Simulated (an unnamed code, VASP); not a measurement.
# PbS (Galena): VASP beside the unnamed code

Aim: how closely do two programs agree when they are given the same cell, functional and k mesh? The cell comes out of the VASP series on this material, whose earlier steps may have relaxed, scaled or displaced it; both programs get it as it stands.

Program: the unnamed code. Level of theory: plane waves, with VASP 6.6.1 beside it; relaxation of cell and atoms at LDA. Results are calculated unless marked as measured.

### 1. The starting structure

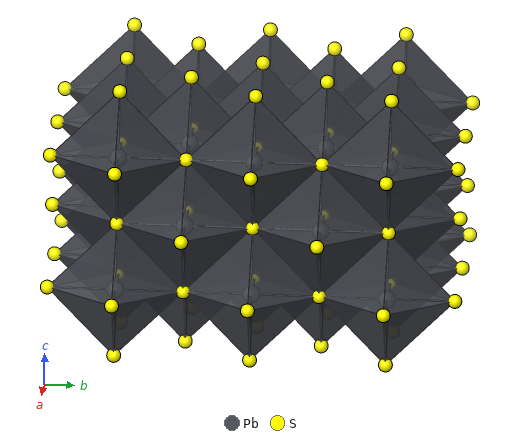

The cell as given, slightly off an axis (lead dark grey, sulfur yellow). 2×2×1 cells are drawn. This picture shows the conventional cell, with its axes. Some periodic images of atoms are drawn too.

### 2. VASP: relaxation of cell and atoms, LDA

The relaxed volume is the usual yardstick between codes: its relative difference is about their pressure difference at one cell divided by the bulk modulus.

Lines of VASP's logs that name or quote its potential files are left out.

INCAR

```
SYSTEM = PbS
PREC = Accurate
ENCUT = 450
EDIFF = 1E-06
NELM = 100
ISMEAR = 0
SIGMA = 0.03
LREAL = .FALSE.
ALGO = Normal
GGA = CA
NBANDS = 16
LORBIT = 11
LWAVE = .FALSE.
LCHARG = .FALSE.
KPAR = 4
IBRION = 2
NSW = 50
ISIF = 3
EDIFFG = -0.006
```

POSCAR

```
PbS
1.0
    0.0000000000      2.9218276968      2.9218276968
    2.9218276968      0.0000000000      2.9218276968
    2.9218276968      2.9218276968      0.0000000000
Pb S
1 1
Direct
    0.0000000000      0.0000000000      0.0000000000
    0.5000000000      0.5000000000      0.5000000000
```

KPOINTS

```
Automatic mesh
0
Gamma
6 6 6
0 0 0
```

Potentials, in the order of the species: Pb_d and S (LDA family, release 64).

The run is started by

```
> mpirun -np 4 vasp_std
```

Numbers of over 12 decimals in the logs are rounded to 6 here.

The log of the run:

```text
[banner, memory and clock lines left out]
running    4 mpi-ranks, on    1 nodes
 distrk:  each k-point on    1 cores,    4 groups
 distr:  one band on    1 cores,    1 groups

 POSCAR found type information on POSCAR PbS
 POSCAR found :  2 types and       2 ions
 LDA part: xc-table for (Slater(with rela. corr.)+CA(PZ))
 , standard interpolation
 POSCAR, INCAR and KPOINTS ok, starting setup
 FFT: planning ... GRIDC
 FFT: planning ... GRID_SOFT
 FFT: planning ... GRID
 WAVECAR not read
 entering main loop
       N       E                     dE             d eps       ncg     rms          rms(c)
DAV:   1     0.146680574376E+03    0.14668E+03   -0.91526E+03   512   0.120E+03
DAV:   2    -0.423532078033E+00   -0.14710E+03   -0.14242E+03   552   0.305E+02
DAV:   3    -0.102046828752E+02   -0.97812E+01   -0.97398E+01   704   0.846E+01
DAV:   4    -0.104140706035E+02   -0.20939E+00   -0.20934E+00   624   0.146E+01
DAV:   5    -0.104229657755E+02   -0.88952E-02   -0.88950E-02   768   0.259E+00    0.483E+00
DAV:   6    -0.100130186107E+02    0.40995E+00   -0.12546E+00   808   0.822E+00    0.343E+00
DAV:   7    -0.100054438662E+02    0.75747E-02   -0.10217E-01   672   0.171E+00    0.186E+00
DAV:   8    -0.100023342985E+02    0.31096E-02   -0.12526E-02   648   0.111E+00    0.196E-01
DAV:   9    -0.100018034725E+02    0.53083E-03   -0.34031E-03   800   0.446E-01    0.602E-02
DAV:  10    -0.100018122692E+02   -0.87967E-05   -0.25485E-04   672   0.952E-02    0.191E-02
DAV:  11    -0.100018117056E+02    0.56365E-06   -0.24894E-05   704   0.324E-02    0.824E-03
DAV:  12    -0.100018116024E+02    0.10315E-06   -0.25913E-06   592   0.251E-02
   1 F= -.10001812E+02 E0= -.10001602E+02  d E =-.100018E+02
 curvature:   0.00 expect dE= 0.000E+00 dE for cont linesearch  0.000E+00
 trial: gam= 0.00000 g(F)=  0.517E-61 g(S)=  0.115E-04 ort = 0.000E+00 (trialstep = 0.100E+01)
 search vector abs. value=  0.115E-04
 bond charge predicted
       N       E                     dE             d eps       ncg     rms          rms(c)
DAV:   1    -0.100019827184E+02   -0.17101E-03   -0.47169E-03   656   0.117E+00    0.798E-02
DAV:   2    -0.100018405388E+02    0.14218E-03   -0.30238E-04   680   0.291E-01    0.250E-02
DAV:   3    -0.100018201865E+02    0.20352E-04   -0.76278E-05   680   0.151E-01    0.636E-03
DAV:   4    -0.100018201934E+02   -0.69363E-08   -0.21659E-06   576   0.137E-02
   2 F= -.10001820E+02 E0= -.10001627E+02  d E =-.859096E-05
 ZBRENT: can't locate minimum, use default step
 trial-energy change:   -0.000009  1 .order   -0.000010   -0.000011   -0.000009
 step:   4.0000(harm=  5.5051)  dis= 0.00000  next Energy=   -10.001843 (dE=-0.316E-04)
 reached required accuracy - stopping structural energy minimisation
```

OUTCAR, selected parts (step 2):

```text
ion  position               nearest neighbor table
   1  0.000  0.000  0.000-   2 2.92   2 2.92   2 2.92   2 2.92   2 2.92   2 2.92
   2  0.500  0.500  0.500-   1 2.92   1 2.92   1 2.92   1 2.92   1 2.92   1 2.92

  LATTYP: Found a face centered cubic cell.
 ALAT       =     5.8436553936

 Subroutine GETGRP returns: Found 48 space group operations
 (whereof 48 operations were pure point group operations)

The static configuration has the point symmetry O_h .

 Found     16 irreducible k-points:

   k-points           NKPTS =     16   k-points in BZ     NKDIM =     16   number of bands    NBANDS=     16

   dimension x,y,z NGX =    30 NGY =   30 NGZ =   30
   dimension x,y,z NGXF=    60 NGYF=   60 NGZF=   60

   ENCUT  =  450.0 eV  33.07 Ry    5.75 a.u.   7.15  7.15  7.15*2*pi/ulx,y,z

   NELECT =      20.0000    total number of electrons

 k-points in reciprocal lattice and weights: Automatic mesh
   0.00000000  0.00000000  0.00000000       0.005
   0.16666667  0.00000000  0.00000000       0.037
   0.33333333  0.00000000  0.00000000       0.037
   0.50000000  0.00000000  0.00000000       0.019
   0.16666667  0.16666667  0.00000000       0.028
   0.33333333  0.16666667  0.00000000       0.111
   0.50000000  0.16666667  0.00000000       0.111
  -0.33333333  0.16666667  0.00000000       0.111
  -0.16666667  0.16666667  0.00000000       0.056
[...]
-0.33333333  0.33333333  0.16666667       0.111
  -0.33333333  0.50000000  0.16666667       0.056

 average (electrostatic) potential at core
       1 -91.1330       2 -85.6872

 E-fermi :   6.2636

 k-point     1 :       0.0000    0.0000    0.0000
  band No.  band energies     occupation
    ...
      6      -7.7939      2.00000
      7       0.1896      2.00000
      8       3.8015      2.00000
      9       3.8015      2.00000
     10       3.8015      2.00000
     11      11.3909      0.00000
     12      11.3909      0.00000
     13      11.3909      0.00000
     14      12.7236      0.00000
     15      12.7236      0.00000
    ...

 k-point     2 :       0.1667    0.0000    0.0000
  band No.  band energies     occupation
    ...
      6      -7.5379      2.00000
      7      -0.6785      2.00000
      8       3.8839      2.00000
      9       3.8839      2.00000
     10       4.4402      2.00000
     11       9.4859      0.00000
     12      10.1031      0.00000
     13      10.1031      0.00000
     14      12.6615      0.00000
     15      13.3574      0.00000
    ...

 k-point     3 :       0.3333    0.0000    0.0000
  band No.  band energies     occupation
    ...
      6      -6.8763      2.00000
      7      -2.1882      2.00000
      8       4.0982      2.00000
      9       4.0982      2.00000
     10       5.3904      2.00000
     11       7.5091      0.00000
     12       8.5583      0.00000
     13       8.5583      0.00000
     14      13.3779      0.00000
     15      14.7935      0.00000
    ...

  Total        0.0103121      0.0103121      0.0103121      0.0000000      0.0000000      0.0000000
  in kB        0.3308788      0.3308788      0.3308788      0.0000000      0.0000000      0.0000000
  external PRESSURE =       0.3308788 kB  Pullay stress =       0.0000000 kB

  energy-cutoff  :      450.00
  volume of cell :       49.93
      direct lattice vectors                 reciprocal lattice vectors
    -0.000000000  2.922715802  2.922715802    -0.171073766  0.171073766  0.171073766
     2.922715802  0.000000000  2.922715802     0.171073766 -0.171073766  0.171073766
     2.922715802  2.922715802  0.000000000     0.171073766  0.171073766 -0.171073766

 POSITION                                       TOTAL-FORCE (eV/Angst)
 -----------------------------------------------------------------------------------
      2.92272      0.00000      2.92272         0.000000      0.000000      0.000000
      2.92272      2.92272      2.92272        -0.000000      0.000000     -0.000000
 -----------------------------------------------------------------------------------
    total drift:                                0.000000      0.000000      0.000000

  FREE ENERGIE OF THE ION-ELECTRON SYSTEM (eV)
  ---------------------------------------------------
  free  energy   TOTEN  =       -10.0018201934 eV

  energy  without entropy=      -10.0014347644  energy(sigma->0) =      -10.00162748

 reached required accuracy - stopping structural energy minimisation

 total charge
# of ion       s       p       d       tot
------------------------------------------
    1        1.479   0.554   9.845  11.878
    2        1.354   2.322   0.000   3.676
--------------------------------------------------
tot          2.833   2.876   9.845  15.554

[... 3 further parts left out ...]
```

CONTCAR:

```
PbS
   1.00000000000000
    -0.0000000000000000    2.9227158021427955    2.9227158021427955
     2.9227158021427955    0.0000000000000000    2.9227158021427955
     2.9227158021427955    2.9227158021427955    0.0000000000000000
  Pb              S
     1     1
Direct
     0.0000000000000000    1.0000000000000000    0.0000000000000000
     0.5000000000000000    0.5000000000000000    0.5000000000000000
```

### 3. The unnamed code: relaxation of cell and atoms, LDA

The unnamed code runs on its default PAW (the set named soft_2) files.

The same cell, functional (in two slightly different forms), mesh and smearing now go to the unnamed code, which takes its cutoff from its data sets.

input.yaml

```yaml
crystal:
  lattice:
    - [0.0, 2.9218276968, 2.9218276968]
    - [2.9218276968, 0.0, 2.9218276968]
    - [2.9218276968, 2.9218276968, 0.0]
  atoms:
    - { symbol: Pb, position: [0.0, 0.0, 0.0] }
    - { symbol: S, position: [0.5, 0.5, 0.5] }
hamiltonian:
  xc: lda
  pseudopotentials: { kind: paw }
kpoints:
  mp_grid: { grid: [6, 6, 6] }
scf:
  occupations: { method: gaussian, width: 0.03 }
relax:
  f_tol: 0.01
  max_steps: 60
  cell: { stress_tol: 0.05 }
output:
  forces: true
  stress: true
```

The run is started by

```
> dft run input.yaml --threads 4 --pin off --max-ram 9216MiB --backend cpu --events-out ev --progress --plain --runs-dir out
```

The log of the run:

```text
Engine: dft, x86_64-unknown-linux-gnu
Pseudopotentials: kind: paw
Pseudopotential: Pb, paw, valence charge 14, recommended cutoff 420 eV (normal), Pb.paw
Pseudopotential: S, paw, valence charge 6, recommended cutoff 420 eV (normal), S.paw
Functional definition: SPW92
  exchange = slater_x
  correlation = pw_c
Crystal: 2 atoms, lattice volume = 49.888 Å³
Basis set: ecut = 420 eV, 941 PW (Γ)
Bands: 14, of which v1, the nominal top of the filled ones, is band 10 counted from 1 (9 counted from 0)
Symmetry: 48 space group operations
Space group: Fm-3m (ITA 225), of the structure as read, at distance tolerance 3.7e-5 Å
k-points: 16 of 216
Non-local potential: Pb, projectors of the file, l = 0: 2, l = 1: 2, l = 2: 2, l = 3: 2
Non-local potential: S, projectors of the file, l = 0: 2, l = 1: 2, l = 2: 2
PAW form: soft (Blöchl's): semilocal exchange-correlation on the pseudo side does not see the compensation charge
PAW frozen core: Pb, regenerated for the run's functional, and the local potential with it (the file was generated under x = pbe(κ = 0.804, μ = 0.219515), c = pbe(β = 0.066725))
PAW frozen core: S, regenerated for the run's functional, and the local potential with it (the file was generated under x = pbe(κ = 0.804, μ = 0.219515), c = pbe(β = 0.066725))
PAW one-centre angular grid: Pb, 590 points (default); XC on 64 Gauss nodes
PAW one-centre angular grid: S, 110 points (default); XC on 64 Gauss nodes
Initial density: superposition of atomic densities (neutral atoms: chi_scale 0, normalization atom), corrected by the library's trained network
Initial wavefunctions: pseudopotential atomic-orbital guess
Functional: x = slater, c = lda
SCF iter   1: F=—  HF=-12472.966818 eV  |F-HF|=—  |Δ(HF+E_count)|=         —  Δρ=6.16e-3  dr2=2.74e-2  ethr=1.77e-3  ⟨swp⟩=6.4  Hψ=1361  notcnv=0
preconditioner: auto → Kerker (q_TF=auto, 2.343 Å⁻¹)  [metal: Δε(μ)=0.001 eV  Ē_g=15.445 eV  σ=0.030 eV  W_gap=0.01  n_scr=14 (ndim 8)  ℏωp=23.5 eV  f_vac=0.000  D(μ)=1.39/eV (n_scr^D=14)]
SCF iter   2: F=—  HF=-12472.959171 eV  |F-HF|=—  |Δ(HF+E_count)|=   7.65e-3  Δρ=3.06e-3  dr2=5.32e-3  ethr=1.37e-4  ⟨swp⟩=1.6  Hψ=377  notcnv=0
preconditioner: auto → none  [insulator: Δε(μ)=0.039 eV  Ē_g=15.456 eV  σ=0.030 eV  W_gap=0.65  n_scr=14 (ndim 8)  ℏωp=23.5 eV  f_vac=0.000  D(μ)=0.91/eV (n_scr^D=0)  ε∞_Penn≈3.3]
SCF iter   3: F=—  HF=-12472.957470 eV  |F-HF|=—  |Δ(HF+E_count)|=   1.70e-3  Δρ=4.62e-4  dr2=1.64e-4  ethr=2.66e-5  ⟨swp⟩=2.0  Hψ=379  notcnv=0
SCF iter   4: F=—  HF=-12472.957414 eV  |F-HF|=—  |Δ(HF+E_count)|=   5.55e-5  Δρ=1.41e-4  dr2=1.42e-5  ethr=8.18e-7  ⟨swp⟩=2.0  Hψ=376  notcnv=0
SCF iter   5: F=—  HF=-12472.957414 eV  |F-HF|=—  |Δ(HF+E_count)|=   8.36e-8  Δρ=2.75e-5  dr2=1.65e-7  ethr=7.09e-8  ⟨swp⟩=2.4  Hψ=380  notcnv=0
SCF iter   6: F=-12472.957414 eV  HF=-12472.957414 eV  |F-HF|=1.58e-9  |Δ(HF+E_count)|=   8.32e-8  Δρ=3.15e-6  dr2=3.29e-9  ethr=5.00e-10  ⟨swp⟩=4.0  Hψ=683  notcnv=0
SCF 1 converged in 6 iterations: F = -12472.957414 eV  dr2 = 3.29e-9
  greatest PAW one-centre occupation: 0.982 electrons in one spin orbital (limit 2), on the Pb atom at site 0 (counted from 0), in its partial waves of l = 2
relax step   1: F+E_penalty+E_count = -12472.95741403 eV  Δ(F+E_penalty+E_count) = +0.000e0 eV  max|allowed force component| = 8.908e-30 eV/Å  Δτ_max = 0.0000 Å  P = +0.001 GPa  Ω = 49.888 Å³  (6 SCF iters, dr2 threshold 1.00e-7 eV, accepted)
Initial density: handed on by an earlier stage of this run
Initial wavefunctions: pseudopotential atomic-orbital guess (no wavefunctions were taken with the density)
iter 1 solved again at ethr=2.93e-7 eV; its pass at ethr=3.10e-3 eV (dr2=5.86e-5 eV) is discarded
SCF iter   1: F=—  HF=-12472.957415 eV  |F-HF|=—  |Δ(HF+E_count)|=         —  Δρ=2.75e-6  dr2=2.68e-9  ethr=2.93e-7  ⟨swp⟩=3.3  Hψ=1975  notcnv=0
eigensolver tolerance schedule: the retry pair's looser diagonalisation over-reported the residual by 21844.65 of it (diagonalisation noise at an unbounded share of the residual, at the tolerance the schedule requests for it); recorded, not acted on — ethr = c·dr2/N_el stays at c = 1.0e-1
preconditioner: auto → none  [insulator: Δε(μ)=0.063 eV  Ē_g=15.465 eV  σ=0.030 eV  W_gap=0.86  n_scr=14 (ndim 8)  ℏωp=23.5 eV  f_vac=0.000  D(μ)=0.47/eV (n_scr^D=0)  ε∞_Penn≈3.3]
SCF iter   2: F=—  HF=-12472.957414 eV  |F-HF|=—  |Δ(HF+E_count)|=   1.17e-6  Δρ=1.39e-6  dr2=5.00e-10  ethr=1.34e-11  ⟨swp⟩=3.1  Hψ=501  notcnv=0
SCF iter   3: F=—  HF=-12472.957414 eV  |F-HF|=—  |Δ(HF+E_count)|=  4.55e-11  Δρ=3.30e-7  dr2=5.95e-11  ethr=2.50e-12  ⟨swp⟩=2.0  Hψ=336  notcnv=0
iter 4 did not close the SCF: its close was put off for the readings that it lacked (scf_convergence_deferred on its scf_iter line)
SCF iter   4: F=-12472.957414 eV  HF=-12472.957414 eV  |F-HF|=5.46e-12  |Δ(HF+E_count)|=  2.00e-11  Δρ=8.70e-8  dr2=4.28e-12  ethr=1.00e-12  ⟨swp⟩=1.9  Hψ=358  notcnv=0
iter 5 did not close the SCF: its close was put off for the readings that it lacked (scf_convergence_deferred on its scf_iter line)
SCF iter   5: F=-12472.957414 eV  HF=-12472.957414 eV  |F-HF|=3.64e-12  |Δ(HF+E_count)|=    0.00e0  Δρ=1.55e-8  dr2=6.40e-14  ethr=1.00e-12  ⟨swp⟩=1.0  Hψ=224  notcnv=0
iter 6 did not close the SCF: its close was put off for the readings that it lacked (scf_convergence_deferred on its scf_iter line)
SCF iter   6: F=-12472.957414 eV  HF=-12472.957414 eV  |F-HF|=1.09e-11  |Δ(HF+E_count)|=  5.46e-12  Δρ=4.60e-9  dr2=7.85e-15  ethr=1.00e-12  ⟨swp⟩=1.0  Hψ=224  notcnv=0
iter 7 did not close the SCF: its close was put off for the readings that it lacked (scf_convergence_deferred on its scf_iter line)
SCF iter   7: F=-12472.957414 eV  HF=-12472.957414 eV  |F-HF|=0.00e0  |Δ(HF+E_count)|=  3.64e-12  Δρ=9.45e-10  dr2=5.26e-16  ethr=1.00e-12  ⟨swp⟩=1.0  Hψ=224  notcnv=0
SCF iter   8: F=-12472.957414 eV  HF=-12472.957414 eV  |F-HF|=1.82e-12  |Δ(HF+E_count)|=  3.64e-12  Δρ=1.86e-10  dr2=9.55e-18  ethr=1.00e-12  ⟨swp⟩=2.1  Hψ=563  notcnv=0
SCF 2 converged in 8 iterations: F = -12472.957414 eV  dr2 = 9.55e-18
relax step   2: F+E_penalty+E_count = -12472.95741403 eV  Δ(F+E_penalty+E_count) = -8.895e-10 eV  max|allowed force component| = 1.210e-29 eV/Å  Δτ_max = 0.0000 Å  P = +0.001 GPa  Ω = 49.888 Å³  stress off target by 8.99e-4 GPa  SCF on the basis re-selected at this cell (its energy is not comparable with the rows above)  (8 SCF iters)
basis re-selected at this cell: Δ(F+E_penalty+E_count) = -8.895e-10 eV, ΔP = -0.000 GPa vs the last step (what re-selecting the basis moved, of the pressure what is left beyond the Pulay correction that the steps carried, after the strain that the cell walked since its last selection, with what the two solves' SCF thresholds leave and, on support functions, any second-order correction that the steps lacked; it is no  [...]
SCF converged after 8 iterations
Free energy (F): -12472.957414 eV
Harris-Foulkes:  -12472.957414 eV  (|F-HF|=1.82e-12)
Internal energy: -12472.957204 eV  (E = F + TS)
E sigma→0 (E₀):  -12472.957309 eV
Entropy (-TS):   -0.000210 eV (-0.105 meV/atom)
Fermi energy:    8.919337 eV
--- Per-component energies (eV) ---
  E_band       = -49.425248
  E_kinetic    = 395.391642
  E_local      = -1193.153911  (includes V_loc(G=0)·N_el)
  E_nonlocal   = 383.733675
  E_hartree    = 462.587826
  E_xc         = -316.384982
  E_vxc        = -222.368225  (∫ρ·V_xc dr)
  E_paw        = -10669.101090  (= ΣΔE_a)
  E_vpaw       = -338.204130  (= ΣTr[D̂ρ^β])
  E_aug_tail   = 0.000046  (compensation charges beyond the density's cutoff)
  E_ewald      = -1536.105896
  E_core_change = 0.075484  (= ΣΔE_core)
  E_smearing   = -0.000210  (= −TS)
  E_closure    = 0.000000  (closes the sum)
  Σ components = -12472.957414   (vs F -12472.957414, Δ=0.00e0)
--- Forces (eV/Å), atoms counted from 1 ---
  atom   1  Pb    -0.00000000    -0.00000000    -0.00000000
  atom   2  S      0.00000000    -0.00000000    -0.00000000
  max |Σ_I F_I| component: 2.00e-29 eV/Å
--- Stress (GPa, compression-positive) ---
        0.000899       0.000000       0.000000
        0.000000       0.000899       0.000000
        0.000000      -0.000000       0.000899
  P = ⅓ Tr σ = 0.0009 GPa (0.009 kbar)
--- Relaxed structure (1 steps of the walk, 1 accepted, 1 SCFs on fresh bases) ---
  F+E_penalty+E_count = -12472.95741403 eV   max|allowed force component| = 1.210e-29 eV/Å   (the final SCF, on the basis selected at the relaxed cell)
  cell:  # Å, volume = 49.8877 Å³
    - [0.0, 2.9218276968, 2.9218276968]
    - [2.9218276968, 0.0, 2.9218276968]
    - [2.9218276968, 2.9218276968, 0.0]
  atoms:
    - { symbol: Pb, position: [0.0, 0.0, 0.0] }
    - { symbol: S, position: [0.500000, 0.500000, 0.500000] }
```

The job ended after 2 s (4 threads of Intel Xeon Platinum 8375C at 2.90GHz (Ice Lake), shared host; peak memory 0.35 GiB; 3 s of CPU time).

### 4. Side by side

Known differences besides the PAW data sets themselves: the two LDA forms differ slightly; both relaxations stop at a tolerance, which leaves soft axes loose, and VASP keeps its plane-wave basis; the cutoff is 420 eV in the unnamed code and 450 eV in VASP; the unnamed code makes its cores anew for this functional, VASP keeps those of its LDA data sets; the unnamed code adds a Pulay correction to the stress that steers its cell, VASP none. Total energies have different zeros and are not compared.

Compared:

```csv
quantity,unnamed code,VASP,difference
volume (Å³),49.89,49.93,-0.09 %
"edge a after relaxation, in the typed setting (Å)",4.132,4.133,-0.03 %
```

The walks stopped with 0.00 GPa left in the unnamed code and 0.03 GPa in VASP; each walk ends within a tolerance, so the volume difference is uncertain by about these residues over the bulk modulus, most in soft cells.

### 5. Results

* difference in volume (relaxation of cell and atoms, LDA): -0.091 %

**Reading.** The difference in volume is -0.091 % (relaxation of cell and atoms, LDA), within the 1.2 % picked in this series as the mark of a large difference, as far as the stopping tolerances let one tell. 1 further run on this material is not shown. How closely two codes agree says nothing of how well the functional describes the real material.

[Lines on the potential files, build, host, timing and source positions are cut from VASP's logs without a mark.]

[Logs are printed without paths, hosts, clocks, repeated set-up lines and the standing remarks that a program may print on its own settings, such as how far it seeks lower states.]

[Hosts, paths, dates, database ids (printed as entryN), source tags and the programs' standing remarks are cut or masked in the printed files.]
